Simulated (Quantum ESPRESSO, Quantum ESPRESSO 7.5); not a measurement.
**Work function and surface energy of Au(110) against thickness**

How thick must a slab of Au(110) be?

Calculated with Quantum ESPRESSO 7.5; plane-wave DFT, PBE, GBRV ultrasoft pseudopotentials.

The experiments to compare with:

“Anisotropic work function of elemental crystals” (2019, arxiv:1902.07811) quotes from earlier work for Au (clean (110) face, which reconstructs): work function (clean (110) face, which reconstructs) 5.16 eV.

Report form: the programs' logs are mostly left out.

## Step 1: The structure

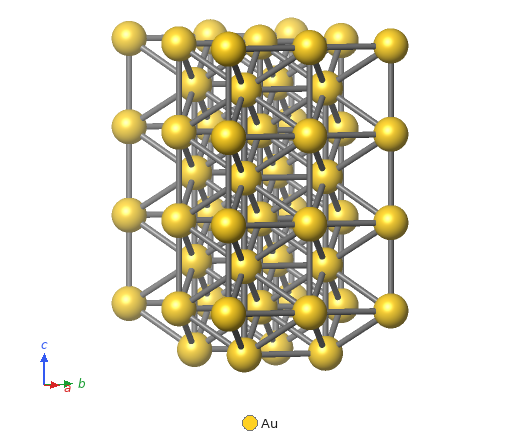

The starting structure, seen from the side, with the c axis up (gold yellow). 2×2×1 cells are drawn. Some periodic images of atoms are drawn too.

The cell holds 8 atoms: 8 Au. Its edges and angles: a = 4.080 Å, b = 2.885 Å, c = 25.097 Å, α = 90.0°, β = 90.0°, γ = 90.0°. It derives from Au. Vacuum lies along c.

As a file:

```cif
data_structure
_symmetry_space_group_name_H-M 'P 1'
_symmetry_Int_Tables_number 1
_cell_length_a 4.0800
_cell_length_b 2.8850
_cell_length_c 25.0975
_cell_angle_alpha 90.000
_cell_angle_beta 90.000
_cell_angle_gamma 90.000
_cell_volume 295.42
loop_
_atom_site_label
_atom_site_type_symbol
_atom_site_fract_x
_atom_site_fract_y
_atom_site_fract_z
_atom_site_occupancy
Au1 Au 0.50000 0.50000 0.29883 1
Au2 Au 0.00000 0.00000 0.35631 1
Au3 Au 0.50000 0.50000 0.41379 1
Au4 Au 0.00000 0.00000 0.47126 1
Au5 Au 0.50000 0.50000 0.52874 1
Au6 Au 0.00000 0.00000 0.58621 1
Au7 Au 0.50000 0.50000 0.64369 1
Au8 Au 0.00000 0.00000 0.70117 1
```

## Step 2: Running the series

ASE writes the inputs, starts pw.x and reads the results. Under ESM bc1 the zero of energy of a symmetric slab is the vacuum, so the work function is minus the Fermi level.

File run.py:

```python
import json
import numpy as np
from ase.build import fcc110
from ase.calculators.espresso import Espresso, EspressoProfile

profile = EspressoProfile(command='mpirun -n 4 pw.x -nk 4', pseudo_dir='../pseudo')
pseudopotentials = {'Au': 'au_pbe_v1.uspp.F.UPF'}
system = {'ecutwfc': 40, 'ecutrho': 200, 'occupations': 'smearing', 'smearing': 'mv', 'degauss': 0.02}


def calculator(name, kpts, **extra):
    data = dict(control=dict(tprnfor=True, verbosity='high', disk_io='none'),
                system=system | extra,
                electrons=dict(conv_thr=1e-07, mixing_beta=0.4, mixing_mode='local-TF',
                               electron_maxstep=100))
    return Espresso(profile=profile, directory=name, pseudopotentials=pseudopotentials, kpts=kpts, input_data=data)


def centre(atoms):
    z = atoms.positions[:, 2]
    atoms.positions[:, 2] -= (z.max() + z.min()) / 2  # ESM wants the slab about z = 0
    return atoms


rows = []
for n in [3, 4, 5, 6, 7, 8]:
    slab = centre(fcc110('Au', size=(1, 1, n), a=4.08, vacuum=7.5, periodic=True))
    slab.set_initial_magnetic_moments([0.0] * n)
    slab.calc = calculator(f'n{n}', (8, 10, 1), assume_isolated='esm', esm_bc='bc1')
    energy = slab.get_potential_energy()
    work = -slab.calc.get_fermi_level()
    force = slab.get_forces()[-1, 2]
    rows.append([n, energy, work, force])
    print(f'{n} layers: E = {energy:.5f} eV, work function {work:.3f} eV, force on the top atom {force:+.3f} eV/A')

n, energy = np.array(rows)[:, :2].T
slope, offset = np.polyfit(n[1:], energy[1:], 1)
area = np.linalg.norm(np.cross(*slab.cell[:2]))
gamma = offset / (2 * area) * 16.0218
print(f'bulk energy from the slope {slope:.5f} eV an atom; unrelaxed surface energy {gamma:.3f} J/m^2')
json.dump(dict(rows=rows, slope=slope, gamma=gamma), open('result.json', 'w'))
```

The run is started by

```bash
> OMP_NUM_THREADS=1 python run.py
```

The job ended after 13 min (4 MPI ranks of Arm Neoverse V2, shared host; peak memory 1.3 GiB).

Numbers from this step:

| Item | Value |
| --- | --- |
| surface energy | 0.9027 J/m² |
| work function of the thickest slab | 5.008 eV |

Work function against layers:

| layers | work function (eV) |
| --- | --- |
| 3.00 | 5.18 |
| 4.00 | 4.99 |
| 5.00 | 5.01 |
| 6.00 | 5.00 |
| 7.00 | 4.97 |
| 8.00 | 5.01 |

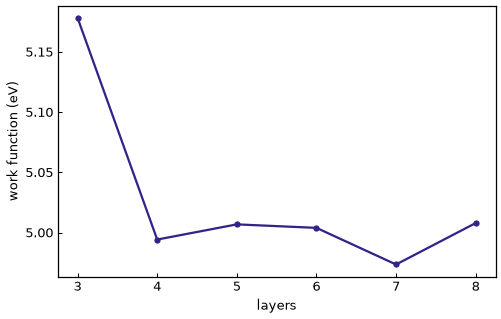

Work function, plotted against layers.

Force on the top atom along the normal against layers:

```csv
layers,force on the top atom along the normal (eV/Å)
3.00,0.0811
4.00,0.0177
5.00,0.0694
6.00,0.0359
7.00,0.0159
8.00,0.0290
```

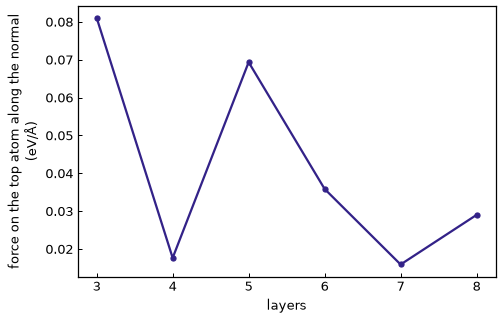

Force on the top atom along the normal, plotted against layers.

Energy less the bulk line's slope against layers:

```csv
layers,energy less the bulk line's slope (meV)
3.00,1276
4.00,1341
5.00,1304
6.00,1342
7.00,1306
8.00,1339
```

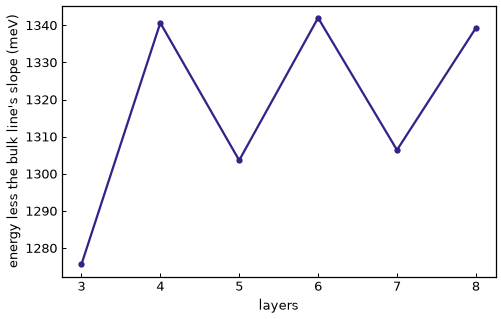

Energy less the bulk line's slope against layers.

## Step 3: The script: LDA, GBRV ultrasoft

Level of this step: plane-wave DFT, LDA, GBRV ultrasoft pseudopotentials (Quantum ESPRESSO 7.5).

run.py is the input of step 2 with these lines changed:

```diff
@@ -6,3 +6,3 @@
 profile = EspressoProfile(command='mpirun -n 4 pw.x -nk 4', pseudo_dir='../pseudo')
-pseudopotentials = {'Au': 'au_pbe_v1.uspp.F.UPF'}
+pseudopotentials = {'Au': 'au_lda_v1.uspp.F.UPF'}
 system = {'ecutwfc': 40, 'ecutrho': 200, 'occupations': 'smearing', 'smearing': 'mv', 'degauss': 0.02}
```

The run is started by

```bash
> OMP_NUM_THREADS=1 python run.py
```

Run time: 14 min. Hardware: 4 MPI ranks; peak memory 1.3 GiB.

This step gave:

| Item | Value |
| --- | --- |
| surface energy | 1.567 J/m² |
| work function of the thickest slab | 5.403 eV |

The work function by layers:

| layers | work function (eV) |
| --- | --- |
| 3.00 | 5.58 |
| 4.00 | 5.39 |
| 5.00 | 5.41 |
| 6.00 | 5.40 |
| 7.00 | 5.38 |
| 8.00 | 5.40 |

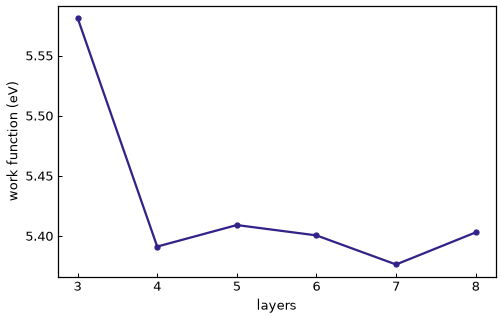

Work function, plotted against layers.

Force on the top atom along the normal against layers:

| layers | force on the top atom along the normal (eV/Å) |
| --- | --- |
| 3.00 | -0.735 |
| 4.00 | -0.783 |
| 5.00 | -0.732 |
| 6.00 | -0.769 |
| 7.00 | -0.786 |
| 8.00 | -0.792 |

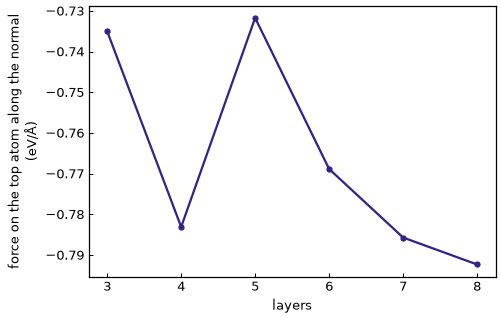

Force on the top atom along the normal, plotted against layers.

Energy less the bulk line's slope against layers:

```csv
layers,energy less the bulk line's slope (meV)
3.00,2255
4.00,2316
5.00,2280
6.00,2317
7.00,2282
8.00,2315
```

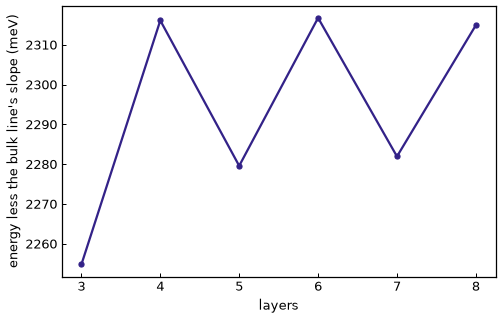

Energy less the bulk line's slope against layers.

## Step 4: By hand

γ = (E_N − N e_bulk)/(2A). The excess of the thickest slab is 1.339 eV and A = 11.771 Å²: 1.339/(2 × 11.771) × 16.02 = 0.91 J/m² (1 eV/Å² = 16.02 J/m²); the fit's intercept gives 0.90.

## Step 5: What came out

| Item | Value |
| --- | --- |
| work function of the thickest slab, PBE, GBRV ultrasoft | 5.01 eV |
| unrelaxed surface energy, PBE, GBRV ultrasoft | 0.90 J/m² |
| work function of the thickest slab, LDA, GBRV ultrasoft | 5.40 eV |
| unrelaxed surface energy, LDA, GBRV ultrasoft | 1.57 J/m² |

What this shows: The thickest slab gives a work function of 5.01 eV and the series an unrelaxed surface energy of 0.90 J/m² (PBE, GBRV ultrasoft). The work function swings by 0.20 eV over 3 to 8 layers and by 0.03 eV over the last step; confined states crossing the Fermi level and the finite mesh both contribute. From 4 layers on it stays within 0.1 eV. The top atom feels almost no force. Experiment, extrapolated from the liquid and averaged over faces, gives a surface energy of 1.50 J/m² (arxiv:0801.1077, 2008); the value here lies under it, as is usual for gradient-corrected functionals. The slabs are cut from the bulk at the tabulated lattice constant and not relaxed; the surface energy comes from a straight line through the energies of all but the thinnest slab. Spin-orbit coupling is left out; depending on the atoms that carry the levels of interest, it can split and shift them by tenths of an eV to an eV or more.

Calculation against experiment:

```
                                                 quantity  measured        PBE, GBRV        LDA, GBRV
work function (clean (110) face, which reconstructs) (eV)      5.16  5.01 (-0.15 eV)  5.40 (+0.24 eV)
```

Measured values from arxiv:1902.07811 (2019).

How well it matches: The grades are ours: good and fair within 3 and 7 % for the work function. Other measurements of the same face can differ from the value quoted by 0.1 to 0.2 eV.

[Logs are printed without paths, hosts, clocks, repeated set-up lines and the standing remarks that a program may print on its own settings, such as how far it seeks lower states.]

[Hosts, paths, dates, database ids (printed as entryN), source tags and the programs' standing remarks are cut or masked in the printed files.]

[Maps of the electrostatic potential energy from the unnamed code leave out the sawtooth potential of an applied field or a dipole correction, so their vacuum need not be flat; planar profiles and work functions include it.]
